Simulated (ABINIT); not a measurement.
# Band structure of BaHfO₃

BaHfO₃ (space group P4mm, No. 99), with a = 4.170 Å and c = 4.170 Å. These bands were computed with LDA in ABINIT (a plane-wave cutoff of 980 eV). Dots are the computed points. Zero is the top of the valence band.

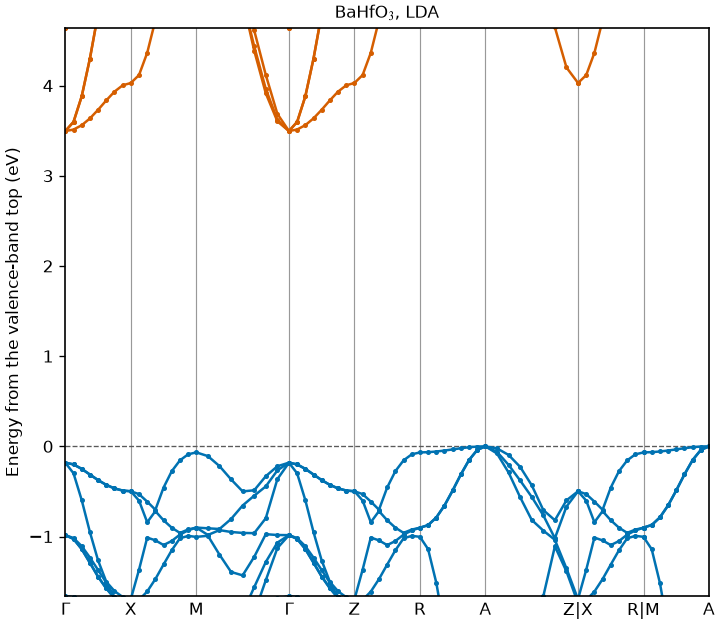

## Exercises

1. Where on the path does the valence band peak?
2. Where is the bottom of the conduction band?
3. Is the gap on this path direct, and how large is it?

## Answers

1. At A.
2. At Γ.
3. Indirect, 3.50 eV; the smallest vertical gap is 3.68 eV.

Gaps from LDA tend to fall short of measured ones, often by a third or more. Spin–orbit coupling is left out; with Hf in the crystal it would split and shift some of these bands, gaps included. Whether BaHfO₃ takes this structure at room conditions isn't tested here.

Wall times in the study that this comes from, which may hold more runs than are used here (ABINIT, LDA, BaHfO3, 5 atoms, cutoff 36 Ha), all on 8 MPI ranks of Intel Xeon 6975P-C (Granite Rapids), shared host:

| run | k-mesh | wall time |
| --- | --- | --- |
| SCF | 6×6×6 | 26 s |
| bands | – | 27 s |

Each time is that of one step. Some steps read the files of earlier runs, which need not all be listed here.
